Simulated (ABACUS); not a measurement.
## Geometry relaxation of PbTe (part 1 of 3)

System: PbTe (Pm-3m, 2 atoms in the cell).
Method: Kohn-Sham DFT of a periodic cell, r2SCAN, SG15 ONCV 1.2 PBE, no spin polarisation (ABACUS 3.10.1).

The structure derives from a Materials Project entry.

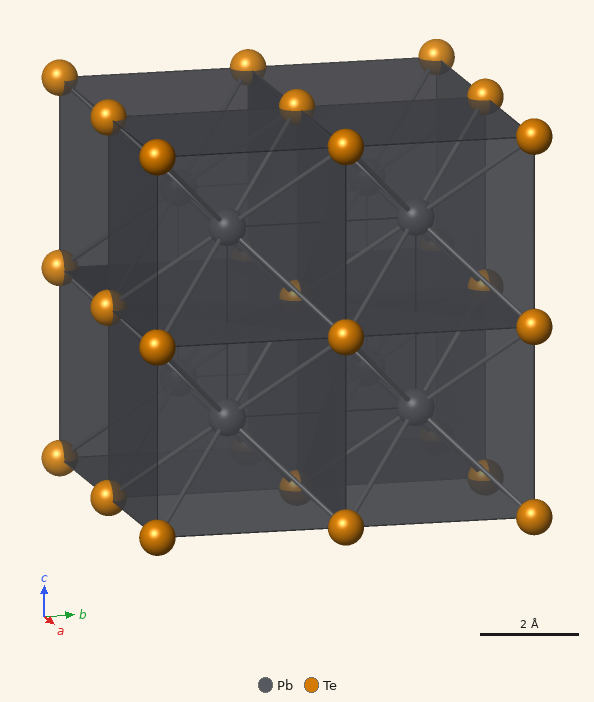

Figure 1. The starting structure (polyhedral view of the cell of the calculation, seen slightly off an axis; polyhedra are completed across the faces of the cell).

### The input
```python
"""ABACUS run from a structure file: ASE reads it, the script writes STRU, KPT and INPUT."""
import re
import subprocess
from ase.io import read
from ase.units import Bohr

atoms = read("POSCAR")
atoms = atoms[(-atoms.numbers).argsort(kind="stable")]  # ABACUS lists atoms element by element
pseudo = {'Pb': 'Pb_ONCV_PBE-1.2.upf', 'Te': 'Te_ONCV_PBE-1.2.upf'}
orbital = {'Pb': 'Pb_confined-atom_8au_2s2p2d.orb', 'Te': 'Te_confined-atom_8au_2s2p2d.orb'}
magmoms = None
kmesh = [5, 5, 5]
params = {
    'suffix': 'TePb',
    'calculation': 'cell-relax',
    'basis_type': 'lcao',
    'pseudo_dir': './',
    'orbital_dir': './',
    'symmetry': 1,
    'dft_functional': 'MGGA_X_R2SCAN+MGGA_C_R2SCAN',
    'ecutwfc': 100,
    'pseudo_rcut': 10,
    'nspin': 1,
    'nbands': 19,
    'ks_solver': 'genelpa',
    'smearing_method': 'fd',
    'smearing_sigma': 0.00367493,
    'scf_thr': 1e-07,
    'scf_nmax': 100,
    'mixing_type': 'broyden',
    'mixing_beta': 0.7,
    'cal_force': 1,
    'cal_stress': 1,
    'mixing_tau': 1,
    'out_mul': 1,
    'relax_nmax': 60,
    'force_thr_ev': 0.01,
    'relax_method': 'cg',
    'out_stru': 1,
    'stress_thr': 0.5,
}

symbols = atoms.get_chemical_symbols()
elements = list(dict.fromkeys(symbols))
lines = ["ATOMIC_SPECIES"] + [f"{e} {atoms.get_masses()[symbols.index(e)]:.4f} {pseudo[e]}" for e in elements]
if orbital:
    lines += ["", "NUMERICAL_ORBITAL"] + [orbital[e] for e in elements]
lines += ["", "LATTICE_CONSTANT", f"{1 / Bohr:.10f}", "", "LATTICE_VECTORS"]
lines += [" ".join(f"{x:.10f}" for x in v) for v in atoms.cell]
lines += ["", "ATOMIC_POSITIONS", "Direct"]
for e in elements:
    lines += ["", e, "0.0", str(symbols.count(e))]
    for i, p in enumerate(atoms.get_scaled_positions(wrap=False)):
        if symbols[i] == e:
            mag = "" if magmoms is None else " mag " + " ".join(str(x) for x in (magmoms[i] if isinstance(magmoms[i], list) else [magmoms[i]]))
            lines.append(" ".join(f"{x:.10f}" for x in p) + " 1 1 1" + mag)
open("STRU", "w").write("\n".join(lines) + "\n")
open("KPT", "w").write("K_POINTS\n0\nGamma\n%d %d %d 0 0 0\n" % tuple(kmesh))
open("INPUT", "w").write("INPUT_PARAMETERS\n" + "".join(f"{k:<20s}{v}\n" for k, v in params.items()))

done = subprocess.run(['mpirun', '-np', '4', 'abacus'])
if done.returncode:
    raise SystemExit(done.returncode)
log = open("OUT.TePb/running_cell-relax.log").read()
print("final energy (eV):", re.findall(r"FINAL_ETOT_IS (\S+)", log))
```

### File POSCAR
```
TePb
1.0
    4.0022870000      0.0000000000      0.0000000000
    0.0000000000      4.0022870000      0.0000000000
    0.0000000000      0.0000000000      4.0022870000
Pb Te
1 1
Direct
    0.0000000000      0.0000000000      0.0000000000
    0.5000000000      0.5000000000      0.5000000000
```

### File INPUT
```
INPUT_PARAMETERS
suffix              TePb
calculation         cell-relax
basis_type          lcao
pseudo_dir          ./
orbital_dir         ./
symmetry            1
dft_functional      MGGA_X_R2SCAN+MGGA_C_R2SCAN
ecutwfc             100
pseudo_rcut         10
nspin               1
nbands              19
ks_solver           genelpa
smearing_method     fd
smearing_sigma      0.00367493
scf_thr             1e-07
scf_nmax            100
mixing_type         broyden
mixing_beta         0.7
cal_force           1
cal_stress          1
mixing_tau          1
out_mul             1
relax_nmax          60
force_thr_ev        0.01
relax_method        cg
out_stru            1
stress_thr          0.5
```

### File STRU
```
ATOMIC_SPECIES
Pb 207.2000 Pb_ONCV_PBE-1.2.upf
Te 127.6000 Te_ONCV_PBE-1.2.upf

NUMERICAL_ORBITAL
Pb_confined-atom_8au_2s2p2d.orb
Te_confined-atom_8au_2s2p2d.orb

LATTICE_CONSTANT
1.8897261258

LATTICE_VECTORS
4.0022870000 0.0000000000 0.0000000000
0.0000000000 4.0022870000 0.0000000000
0.0000000000 0.0000000000 4.0022870000

ATOMIC_POSITIONS
Direct

Pb
0.0
1
0.0000000000 0.0000000000 0.0000000000 1 1 1

Te
0.0
1
0.5000000000 0.5000000000 0.5000000000 1 1 1
```

### File KPT
```
K_POINTS
0
Gamma
5 5 5 0 0 0
```

Run on 4 threads of Intel Xeon (Sapphire Rapids), 16 GiB of memory available, shared host.

Command:
```bash
OMP_NUM_THREADS=1 python run_abacus.py > log
```

### Output
```
ABACUS v3.10.1

               Atomic-orbital Based Ab-initio Computation at UStc

 ------------------------------------------------------------------------------------

 READING GENERAL INFORMATION
                           global_out_dir = OUT.TePb/
                           global_in_card = INPUT
                               pseudo_dir = ./
                              orbital_dir = ./
                                    DSIZE = 4
                                    GSIZE = 1

 READING UNITCELL INFORMATION
                                    ntype = 2
                  lattice constant (Bohr) = 1.88973
              lattice constant (Angstrom) = 1

 READING ATOM TYPE 1
                               atom label = Pb
                      L=0, number of zeta = 2
                      L=1, number of zeta = 2
                      L=2, number of zeta = 2
             number of atom for this type = 1

 READING ATOM TYPE 2
                               atom label = Te
                      L=0, number of zeta = 2
                      L=1, number of zeta = 2
                      L=2, number of zeta = 2
             number of atom for this type = 1

                        TOTAL ATOM NUMBER = 2
DIRECT COORDINATES
    atom                   x                   y                   z     mag                  vx                  vy                  vz
taud_Pb1            0.0000000000        0.0000000000        0.0000000000  0.0000        0.0000000000        0.0000000000        0.0000000000
taud_Te1            0.5000000000        0.5000000000        0.5000000000  0.0000        0.0000000000        0.0000000000        0.0000000000

                          Volume (Bohr^3) = 432.635
                             Volume (A^3) = 64.1098

 Lattice vectors: (Cartesian coordinate: in unit of a_0)
             +4.00229                  +0                  +0
                   +0            +4.00229                  +0
                   +0                  +0            +4.00229
 Reciprocal vectors: (Cartesian coordinate: in unit of 2 pi/a_0)
            +0.249857                  -0                  +0
                   -0           +0.249857                  -0
                   +0                  -0           +0.249857
 The esolver type has been set to : ksdft_lcao

                PAO radial cut off (Bohr) = 10

 Read in pseudopotential file is Pb_ONCV_PBE-1.2.upf
                     pseudopotential type = NC
          exchange-correlation functional = PBE
                 nonlocal core correction = 0
                        valence electrons = 14
                                     lmax = 3
                           number of zeta = 0
                     number of projectors = 8
                           L of projector = 0
                           L of projector = 0
                           L of projector = 1
                           L of projector = 1
                           L of projector = 2
                           L of projector = 2
                           L of projector = 3
                           L of projector = 3
 XC functional updated to : MGGA_X_R2SCAN+MGGA_C_R2SCAN
          exchange-correlation functional = MGGA_X_R2SCAN+MGGA_C_R2SCAN
                PAO radial cut off (Bohr) = 10

 Read in pseudopotential file is Te_ONCV_PBE-1.2.upf
                     pseudopotential type = NC
          exchange-correlation functional = PBE
                 nonlocal core correction = 0
                        valence electrons = 16
                                     lmax = 2
                           number of zeta = 0
                     number of projectors = 6
                           L of projector = 0
                           L of projector = 0
                           L of projector = 1
                           L of projector = 1
                           L of projector = 2
                           L of projector = 2
 XC functional updated to : MGGA_X_R2SCAN+MGGA_C_R2SCAN
          exchange-correlation functional = MGGA_X_R2SCAN+MGGA_C_R2SCAN
     initial pseudo atomic orbital number = 0

 SETUP THE ELECTRONS NUMBER
            electron number of element Pb = 14
      total electron number of element Pb = 14
            electron number of element Te = 16
      total electron number of element Te = 16
            AUTOSET number of electrons:  = 30
                           occupied bands = 15
                                   NLOCAL = 36
                                   NBANDS = 19
                                   NBANDS = 19
                                   NLOCAL = 36

%%%%%%%%%%%%%%%%%%%%%%%%%%%%%%%%%%%%%%%%%%%%%%%%%%%%%%%%%%%%%%%%%%%%%%%%%%%%%%%%%%%%%%%%%%%%%%%%%%%%%%%%%%
 Warning: the number of valence electrons in pseudopotential > 4 for Pb: [Xe] 4f14 5d10 6s2 6p2
 Warning: the number of valence electrons in pseudopotential > 6 for Te: [Kr] 4d10 5s2 5p4
 Pseudopotentials with additional electrons can yield (more) accurate outcomes, but may be less efficient.
 If you're confident that your chosen pseudopotential is appropriate, you can safely ignore this warning.
%%%%%%%%%%%%%%%%%%%%%%%%%%%%%%%%%%%%%%%%%%%%%%%%%%%%%%%%%%%%%%%%%%%%%%%%%%%%%%%%%%%%%%%%%%%%%%%%%%%%%%%%%%

 SETUP THE PLANE WAVE BASIS
 energy cutoff for charge/potential (unit:Ry) = 400
            fft grid for charge/potential = [ 50, 50, 50 ]
                        fft grid division = [ 5, 5, 5 ]
        big fft grid for charge/potential = [ 10, 10, 10 ]
                                     nbxx = 300
                                     nrxx = 37500

 SETUP PLANE WAVES FOR CHARGE/POTENTIAL
                    number of plane waves = 58269
                         number of sticks = 1813

 PARALLEL PW FOR CHARGE/POTENTIAL
     PROC   COLUMNS(POT)             PW
        1            452          14566
        2            454          14568
        3            454          14568
        4            453          14567
 --------------- sum -------------------
        4           1813          58269
                            number of |g| = 483
                                  max |g| = 36.1462
                                  min |g| = 0.0624286

----------- Double Check Mixing Parameters Begin ------------
mixing_type: broyden
mixing_beta: 0.7
mixing_gg0: 1
mixing_gg0_min: 0.1
mixing_ndim: 8
----------- Double Check Mixing Parameters End ------------

 LATTICE VECTORS: (CARTESIAN COORDINATE: IN UNIT OF A0)
             +4.00229                  +0                  +0
                   +0            +4.00229                  +0
                   +0                  +0            +4.00229
                       right hand lattice = 1
                                   NORM_A = 4.00229
                                   NORM_B = 4.00229
                                   NORM_C = 4.00229
                           ALPHA (DEGREE) = 90
                           BETA  (DEGREE) = 90
                           GAMMA (DEGREE) = 90

 The lattice vectors have been changed (STRU_SIMPLE.cif)

(for optimal symmetric configuration:)
                             BRAVAIS TYPE = 1
                     BRAVAIS LATTICE NAME = 01. Cubic P (simple)
                                    ibrav = 1
                                    IBRAV = 1
                                  BRAVAIS = SIMPLE CUBIC
                       LATTICE CONSTANT A = 4.00229
Original cell was already a primitive cell.
                        ROTATION MATRICES = 48
              PURE POINT GROUP OPERATIONS = 48
                   SPACE GROUP OPERATIONS = 48
                              POINT GROUP = O_h
               POINT GROUP IN SPACE GROUP = O_h

 SETUP K-POINTS
                                    nspin = 1
                   Input type of k points = Monkhorst-Pack(Gamma)
                                   nkstot = 125
                       right hand lattice = 1
(for reciprocal lattice: )
                             BRAVAIS TYPE = 1
                     BRAVAIS LATTICE NAME = 01. Cubic P (simple)
                                    ibrav = 1
                       right hand lattice = 1
(for k-lattice: )
                             BRAVAIS TYPE = 1
                     BRAVAIS LATTICE NAME = 01. Cubic P (simple)
                                    ibrav = 1
                       right hand lattice = 1
                        ROTATION MATRICES = 48
                               nkstot_ibz = 10
K-POINTS REDUCTION ACCORDING TO SYMMETRY
     IBZ    DIRECT_X    DIRECT_Y    DIRECT_Z  WEIGHT  ibz2bz
       1  0.00000000  0.00000000  0.00000000  0.0080       0
       2  0.20000000  0.00000000  0.00000000  0.0480       1
       3  0.40000000  0.00000000  0.00000000  0.0480       2
       4  0.20000000  0.20000000  0.00000000  0.0960       6
       5  0.40000000  0.20000000  0.00000000  0.1920       7
       6  0.40000000  0.40000000  0.00000000  0.0960      12
       7  0.20000000  0.20000000  0.20000000  0.0640      31
       8  0.40000000  0.20000000  0.20000000  0.1920      32
       9  0.40000000  0.40000000  0.20000000  0.1920      37
      10  0.40000000  0.40000000  0.40000000  0.0640      62

                               nkstot now = 10
[... K-POINTS DIRECT COORDINATES: 10 rows ...]

           k-point number in this process = 10
       minimum distributed K point number = 10
[... stars of the k points ...]

[... K-POINTS CARTESIAN COORDINATES: 10 rows ...]

[... K-POINTS DIRECT COORDINATES: 10 rows ...]

 SETUP PLANE WAVES FOR WAVE FUNCTIONS
     energy cutoff for wavefunc (unit:Ry) = 100
              fft grid for wave functions = [ 50, 50, 50 ]
                    number of plane waves = 8709
                         number of sticks = 509

 PARALLEL PW FOR WAVE FUNCTIONS
     PROC   COLUMNS(POT)             PW
        1            127           2177
        2            127           2177
        3            127           2177
        4            128           2178
 --------------- sum -------------------
        4            509           8709

 SET NONLOCAL PSEUDOPOTENTIAL PROJECTORS
 SET NONLOCAL PSEUDOPOTENTIAL PROJECTORS
 max number of nonlocal projetors among all species is 8

 -------------------------------------------
 STEP OF RELAXATION : 1
 -------------------------------------------
```
